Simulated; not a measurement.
# FGaH7NSi2: single points with varied inputs

How do the results and run time of FGaH7NSi2 respond when the settings are drawn wide?

Computed with an electronic-structure code, Gaussian basis. Level: the settings change from run to run.

## 1. The molecule

The geometry comes from an earlier relaxation with PBE0-D4 in a triple-zeta def2 set; it is a stationary point, not always the lowest conformer.

SMILES `N[SiH2][SiH2][GaH][F]`, 12 atoms, charge 0, spin multiplicity 1.

Atoms are counted from 1 here; the program's logs count them from 0.

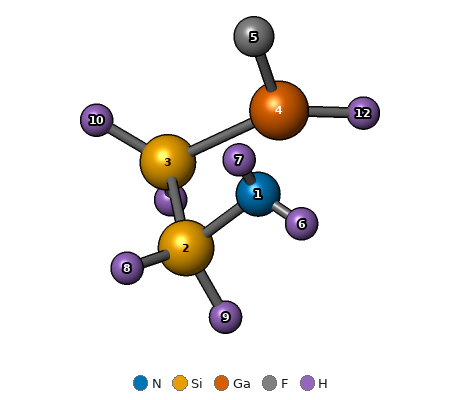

The structure; nitrogen blue, silicon amber, gallium orange, fluorine grey, hydrogen purple; atoms are numbered from 1 in the order of the file.

As a file:

```xyz
12
charge 0, multiplicity 1
N    -0.7115    0.8470   -0.7362
Si   -1.1674   -0.7989   -0.1210
Si    0.8961   -1.2349    0.8860
Ga    1.1640    1.1179    0.3190
F     2.0635    1.2832   -1.2228
H    -1.4260    1.5623   -0.6672
H    -0.3532    0.8586   -1.6880
H    -1.7200   -1.6043   -1.2438
H    -2.2600   -0.5191    0.8490
H     1.7027   -2.2313    0.1326
H     0.7242   -1.6900    2.2919
H     1.0877    2.4095    1.2006
```

## 2. r2SCANh/6-31G*

Set apart from the defaults: charge -1, multiplicity 2, atoms shaken by 0.03 Å, D4 dispersion.

in.yaml

```yaml
crystal:
  periodic: [false, false, false]
  atoms:
    - {symbol: N, position_ang: [-0.686296, 0.832924, -0.739647]}
    - {symbol: Si, position_ang: [-1.153447, -0.771403, -0.124035]}
    - {symbol: Si, position_ang: [0.857318, -1.204544, 0.900850]}
    - {symbol: Ga, position_ang: [1.183887, 1.031894, 0.299165]}
    - {symbol: F, position_ang: [2.098884, 1.276836, -1.242838]}
    - {symbol: H, position_ang: [-1.443226, 1.569127, -0.642553]}
    - {symbol: H, position_ang: [-0.374433, 0.799061, -1.702213]}
    - {symbol: H, position_ang: [-1.698961, -1.715023, -1.278227]}
    - {symbol: H, position_ang: [-2.264231, -0.500897, 0.878635]}
    - {symbol: H, position_ang: [1.730804, -2.225151, 0.133924]}
    - {symbol: H, position_ang: [0.696971, -1.697859, 2.347738]}
    - {symbol: H, position_ang: [1.085194, 2.366608, 1.182195]}
basis:
  gaussian: {orbitals: "6-31G*"}
total_charge: -1
magnetization: {spin_polarized: true, initial_magnetization: 1}
hamiltonian: {xc: {name: r2SCANh}, dispersion: d4}
```

Run with:

```sh
$ dft run in.yaml --threads 4 --pin off --events-out ev --progress --plain --max-ram 10444MiB
```

Output:

```text
Functional definition: r2SCANh
  name "r2SCANh"
  cite "Bursch, Neugebauer, Ehlert & Grimme, J. Chem. Phys. 156, 134105 (2022) doi:10.1063/5.0086040"
  cite "Furness, Kaplan, Ning, Perdew & Sun, J. Phys. Chem. Lett. 11, 8208 (2020) doi:10.1021/acs.jpclett.0c02405"
  cite "Furness, Kaplan, Ning, Perdew & Sun, J. Phys. Chem. Lett. 11, 9248 (2020) doi:10.1021/acs.jpclett.0c03077"
  parent r2scan
  parameter a = 0.1
  parameter k0 = 0.174
  parameter k1 = 0.065
  parameter a1 = 4.9479
  exchange = (1 - a)*r2scan_x(k0 = k0, k1 = k1, a1 = a1) + a*exact_x
  correlation = r2scan_c
1126 factors; integrals over basis functions are off by at most 8.2e-4 eV
mean field evaluation 1: about -72439.6981 eV, gradient 2.5e1 eV
mean field evaluation 2: about -72438.2106 eV, gradient 3.4e1 eV
mean field evaluation 4: about -72442.2312 eV, gradient 1.6e0 eV
mean field evaluation 8: about -72442.3498 eV, gradient 5.5e-1 eV
mean field evaluation 16: about -72442.4071 eV, gradient 7.9e-2 eV
mean field evaluation 32: about -72442.4074 eV, gradient 7.4e-5 eV
mean field -72442.40737087 eV, -2662.2093676520 hartree, gradient 1.8e-5 eV, S^2 0.756105; 3 other end points of the search recorded, 0 dependent functions left out
reference -72442.40739385 eV, -2662.2093684965 hartree; 42, 41 occupied and 75, 76 virtual orbitals, 1126 factors
Total energy: -72442.50938987 eV, -2662.2131167813 hartree
```

It took 13 s on 4 threads of Arm Neoverse V2, shared host.

⟨S²⟩ 0.756.

## 3. SVWN5/def2-TZVPP

Options: atoms shaken by 0.03 Å, the search for lower states set to off.

in.yaml

```yaml
crystal:
  periodic: [false, false, false]
  atoms:
    - {symbol: N, position_ang: [-0.740129, 0.839005, -0.766679]}
    - {symbol: Si, position_ang: [-1.178016, -0.768431, -0.153404]}
    - {symbol: Si, position_ang: [0.897082, -1.247144, 0.853514]}
    - {symbol: Ga, position_ang: [1.218244, 1.144897, 0.365603]}
    - {symbol: F, position_ang: [2.036244, 1.262147, -1.247562]}
    - {symbol: H, position_ang: [-1.370595, 1.517095, -0.691549]}
    - {symbol: H, position_ang: [-0.356873, 0.847256, -1.684803]}
    - {symbol: H, position_ang: [-1.697826, -1.655070, -1.268803]}
    - {symbol: H, position_ang: [-2.236493, -0.531865, 0.830547]}
    - {symbol: H, position_ang: [1.686399, -2.244039, 0.129420]}
    - {symbol: H, position_ang: [0.729720, -1.662146, 2.261942]}
    - {symbol: H, position_ang: [1.087069, 2.408254, 1.219256]}
basis:
  gaussian: {orbitals: def2-TZVPP}
hamiltonian: {xc: {name: SVWN5}}
scf: {lower_state_search: off}
```

The command is unchanged.

Output (excerpt; [...] marks lines left out):

```text
Functional definition: SVWN5
  name "SVWN5"
  cite "Dirac, Proc. Camb. Phil. Soc. 26, 376 (1930) doi:10.1017/S0305004100016108"
  cite "Slater, Phys. Rev. 81, 385 (1951) doi:10.1103/PhysRev.81.385"
  cite "Vosko, Wilk & Nusair, Can. J. Phys. 58, 1200 (1980) doi:10.1139/p80-159"
[...]
1668 factors; their error is unknown
[...]
mean field -72283.22661447 eV, -2656.3595827511 hartree, gradient 1.9e-6 eV, S^2 0.000000; 0 other end points of the search recorded, 0 dependent functions left out
reference -72283.22666150 eV, -2656.3595844794 hartree; 41, 41 occupied and 251, 251 virtual orbitals, 1668 factors
Total energy: -72283.22666150 eV, -2656.3595844794 hartree
Checks for a lower state left out: stability, starts, cluster_reference, orbital_swaps, neighbouring_geometries, increment
```

It took 1.3 s on 4 threads of Arm Neoverse V2, shared host.

## 4. B3LYP5/def2-SVPD

This run has unrestricted orbitals, the search for lower states set to light.

in.yaml

```yaml
crystal:
  periodic: [false, false, false]
  atoms:
    - {symbol: N, position_ang: [-0.711523, 0.847005, -0.736203]}
    - {symbol: Si, position_ang: [-1.167449, -0.798947, -0.121043]}
    - {symbol: Si, position_ang: [0.896126, -1.234926, 0.886016]}
    - {symbol: Ga, position_ang: [1.163986, 1.117901, 0.318958]}
    - {symbol: F, position_ang: [2.063503, 1.283201, -1.222837]}
    - {symbol: H, position_ang: [-1.425975, 1.562319, -0.667189]}
    - {symbol: H, position_ang: [-0.353228, 0.858589, -1.687956]}
    - {symbol: H, position_ang: [-1.720018, -1.604288, -1.243808]}
    - {symbol: H, position_ang: [-2.260047, -0.519118, 0.848987]}
    - {symbol: H, position_ang: [1.702733, -2.231272, 0.132578]}
    - {symbol: H, position_ang: [0.724179, -1.689995, 2.291874]}
    - {symbol: H, position_ang: [1.087713, 2.409543, 1.200612]}
basis:
  gaussian: {orbitals: def2-SVPD}
magnetization: {spin_polarized: true, initial_magnetization: 0}
hamiltonian: {xc: {name: B3LYP5}}
scf: {lower_state_search: light}
output: {forces: true}
```

Launched as before.

Output (excerpt; [...] marks lines left out):

```text
Functional definition: B3LYP5
  name "B3LYP5"
  cite "Stephens, Devlin, Chabalowski & Frisch, J. Phys. Chem. 98, 11623 (1994) doi:10.1021/j100096a001"
  cite "Becke, Phys. Rev. A 38, 3098 (1988) doi:10.1103/PhysRevA.38.3098"
  cite "Lee, Yang & Parr, Phys. Rev. B 37, 785 (1988) doi:10.1103/PhysRevB.37.785"
  cite "Vosko, Wilk & Nusair, Can. J. Phys. 58, 1200 (1980) doi:10.1139/p80-159"
[...]
1790 factors; integrals over basis functions are off by at most 1.2e-3 eV
[...]
mean field -72435.84690893 eV, -2661.9682751227 hartree, gradient 2.3e-5 eV, S^2 0.000000; 0 other end points of the search recorded, 0 dependent functions left out
[...]
reference -72435.84723483 eV, -2661.9682870993 hartree; 41, 41 occupied and 144, 144 virtual orbitals, 1790 factors
Total energy: -72435.84723483 eV, -2661.9682870993 hartree
[...]
Atom 2 at     0.896126    -1.234926     0.886016 Å, force     0.126545    -0.080662     0.068248 eV/Å
Atom 3 at     1.163986     1.117901     0.318958 Å, force    -0.055465     0.113084     0.565482 eV/Å
Atom 4 at     2.063503     1.283201    -1.222837 Å, force     0.289082     0.066778    -0.489334 eV/Å
Atom 5 at    -1.425975     1.562319    -0.667189 Å, force    -0.167429     0.219602    -0.002938 eV/Å
Atom 6 at    -0.353228     0.858589    -1.687956 Å, force     0.071438     0.048963    -0.243781 eV/Å
Atom 7 at    -1.720018    -1.604288    -1.243808 Å, force    -0.033657    -0.043108    -0.071790 eV/Å
Atom 8 at    -2.260047    -0.519118     0.848987 Å, force    -0.074305     0.015524     0.053786 eV/Å
Atom 9 at     1.702733    -2.231272     0.132578 Å, force     0.050062    -0.063313    -0.033572 eV/Å
Atom 10 at     0.724179    -1.689995     2.291874 Å, force    -0.000016    -0.030771     0.081312 eV/Å
Atom 11 at     1.087713     2.409543     1.200612 Å, force     0.010848     0.047256     0.005331 eV/Å
Dipole moment:    -0.781411    -0.131563     0.051368 e Å
```

Run time: 7.5 s. Hardware: 4 threads of Arm Neoverse V2, shared host; peak memory 0.88 GiB.

Largest force 0.590 eV/Å, dipole 3.81 D, ⟨S²⟩ 0.000.

## 5. BHLYP/def2-mTZVPP

Options: D4 dispersion, the search for lower states set to light.

in.yaml, as its differences from that of step 4:

```diff
@@ -16,5 +16,4 @@
 basis:
-  gaussian: {orbitals: def2-SVPD}
-magnetization: {spin_polarized: true, initial_magnetization: 0}
-hamiltonian: {xc: {name: B3LYP5}}
+  gaussian: {orbitals: def2-mTZVPP}
+hamiltonian: {xc: {name: BHLYP}, dispersion: d4}
 scf: {lower_state_search: light}
```

Launched as before.

Output (excerpt; [...] marks lines left out):

```text
Functional definition: BHLYP
  name "BHLYP"
  cite "Becke, J. Chem. Phys. 98, 1372 (1993) doi:10.1063/1.464304"
  cite "Becke, Phys. Rev. A 38, 3098 (1988) doi:10.1103/PhysRevA.38.3098"
  cite "Lee, Yang & Parr, Phys. Rev. B 37, 785 (1988) doi:10.1103/PhysRevB.37.785"
[...]
1596 factors; integrals over basis functions are off by at most 1.1e-3 eV
[...]
mean field -72455.79362751 eV, -2662.7013035101 hartree, gradient 2.9e-5 eV, S^2 0.000000; 0 other end points of the search recorded, 0 dependent functions left out
[...]
reference -72455.79383525 eV, -2662.7013111444 hartree; 41, 41 occupied and 132, 132 virtual orbitals, 1596 factors
Total energy: -72456.28034557 eV, -2662.7191900690 hartree
Atom 0 at    -0.711523     0.847005    -0.736203 Å, force    -0.065652     0.114415    -0.183783 eV/Å
Atom 1 at    -1.167449    -0.798947    -0.121043 Å, force    -0.387612    -0.066041    -0.087943 eV/Å
Atom 2 at     0.896126    -1.234926     0.886016 Å, force     0.131633    -0.246040     0.104664 eV/Å
Atom 3 at     1.163986     1.117901     0.318958 Å, force     0.070356     0.148682     0.019271 eV/Å
Atom 4 at     2.063503     1.283201    -1.222837 Å, force    -0.054321    -0.004198     0.061625 eV/Å
Atom 5 at    -1.425975     1.562319    -0.667189 Å, force     0.240745    -0.230438    -0.045227 eV/Å
Atom 6 at    -0.353228     0.858589    -1.687956 Å, force    -0.140086     0.022165     0.279937 eV/Å
Atom 7 at    -1.720018    -1.604288    -1.243808 Å, force     0.107534     0.153896     0.208962 eV/Å
Atom 8 at    -2.260047    -0.519118     0.848987 Å, force     0.192824    -0.049490    -0.180690 eV/Å
Atom 9 at     1.702733    -2.231272     0.132578 Å, force    -0.142057     0.176164     0.151759 eV/Å
Atom 10 at     0.724179    -1.689995     2.291874 Å, force     0.037344     0.073586    -0.253208 eV/Å
Atom 11 at     1.087713     2.409543     1.200612 Å, force     0.009292    -0.092701    -0.075366 eV/Å
Dipole moment:    -0.791240    -0.125262     0.062329 e Å
```

Wall time 3.4 s (4 threads of Arm Neoverse V2, shared host).

Largest force 0.403 eV/Å, dipole 3.86 D.

## 6. revPBE0/def2-TZVPP

Set apart from the defaults: D3(BJ) dispersion.

in.yaml, as its differences from that of step 5:

```diff
@@ -16,5 +16,4 @@
 basis:
-  gaussian: {orbitals: def2-mTZVPP}
-hamiltonian: {xc: {name: BHLYP}, dispersion: d4}
-scf: {lower_state_search: light}
+  gaussian: {orbitals: def2-TZVPP}
+hamiltonian: {xc: {name: revPBE0}, dispersion: d3bj}
 output: {forces: true}
```

Same command.

Output (excerpt; [...] marks lines left out):

```text
Functional definition: revPBE0
  name "revPBE0"
  cite "Zhang & Yang, Phys. Rev. Lett. 80, 890 (1998) doi:10.1103/PhysRevLett.80.890"
  cite "Adamo & Barone, J. Chem. Phys. 110, 6158 (1999) doi:10.1063/1.478522"
  cite "Perdew, Burke & Ernzerhof, Phys. Rev. Lett. 77, 3865 (1996) doi:10.1103/PhysRevLett.77.3865"
[...]
1719 factors; their error is unknown
[...]
mean field -72450.11051497 eV, -2662.4924529766 hartree, gradient 1.8e-5 eV, S^2 0.000000; 0 other end points of the search recorded, 0 dependent functions left out
[...]
reference -72450.11056186 eV, -2662.4924546996 hartree; 41, 41 occupied and 251, 251 virtual orbitals, 1719 factors
Total energy: -72450.76396327 eV, -2662.5164667585 hartree
Atom 0 at    -0.711523     0.847005    -0.736203 Å, force    -0.040479     0.085443    -0.090371 eV/Å
Atom 1 at    -1.167449    -0.798947    -0.121043 Å, force    -0.054326    -0.063996     0.008177 eV/Å
Atom 2 at     0.896126    -1.234926     0.886016 Å, force     0.019894    -0.040281     0.028604 eV/Å
Atom 3 at     1.163986     1.117901     0.318958 Å, force     0.009061     0.040531     0.123516 eV/Å
Atom 4 at     2.063503     1.283201    -1.222837 Å, force     0.081635     0.015076    -0.120847 eV/Å
Atom 5 at    -1.425975     1.562319    -0.667189 Å, force     0.033538    -0.032621    -0.013500 eV/Å
Atom 6 at    -0.353228     0.858589    -1.687956 Å, force    -0.039632     0.002020     0.050126 eV/Å
Atom 7 at    -1.720018    -1.604288    -1.243808 Å, force     0.001432    -0.003593    -0.004223 eV/Å
Atom 8 at    -2.260047    -0.519118     0.848987 Å, force    -0.000255     0.001363     0.005309 eV/Å
Atom 9 at     1.702733    -2.231272     0.132578 Å, force     0.003340    -0.006348    -0.009474 eV/Å
Atom 10 at     0.724179    -1.689995     2.291874 Å, force    -0.006059    -0.005419     0.010394 eV/Å
Atom 11 at     1.087713     2.409543     1.200612 Å, force    -0.008149     0.007826     0.012291 eV/Å
Dipole moment:    -0.763453    -0.095547     0.012189 e Å
```

Run time: 6.5 s. Hardware: 4 threads of Arm Neoverse V2, shared host; peak memory 1.1 GiB.

Largest force 0.147 eV/Å, dipole 3.70 D.

(Part 1 of 2 ends here.)
